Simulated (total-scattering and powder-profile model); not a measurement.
# Peak widths in the powder pattern of Mo₂As₃: size and strain

Mo₂As₃ in the monoclinic space group C2/m, a = 13.398 Å, b = 3.277 Å, c = 9.662 Å and β = 124.7° (computed by DFT). The lines were simulated for Cu Kα₁ radiation with everything equal but the crystallites: large ones, ones of 30 nm and 12 nm, and ones with a microstrain of 0.4 %. The left panel shows the shape that the simulation gives one line, without its neighbours; the right one shows the widths of all lines.

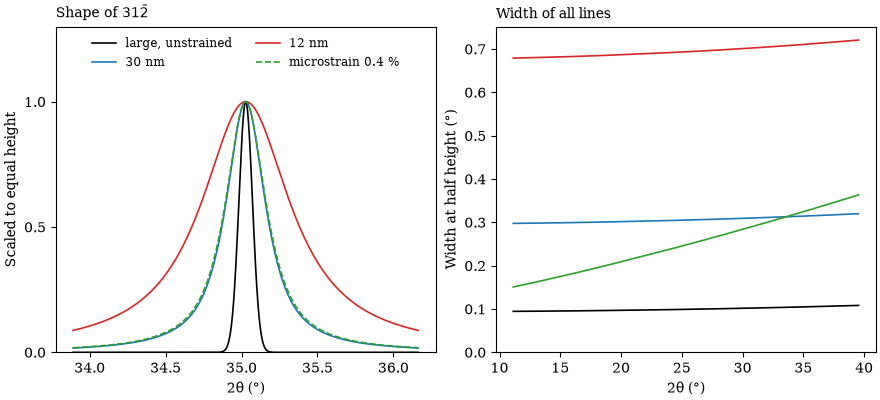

(312̄) at 35.0° is 0.105° wide for large, unstrained crystallites, which is the instrument's share, and 0.711° for crystallites of 12 nm. Scherrer's formula D = 0.9λ/(β cos θ), with the difference of 0.606° as β, gives 13.8 nm against the 12 nm put in; the two widths don't simply add, since the instrument's part is Gaussian and that of the size Lorentzian. Microstrain, a spread of the lattice constants, broadens lines by 4ε tan θ and so acts most at high angles (0.151° to 0.363° wide over this range at 0.4 %), while the size broadens them by 1/cos θ, nearly evenly at low angles. That difference tells the two apart. The run says nothing on whether this crystal structure is the stable one.
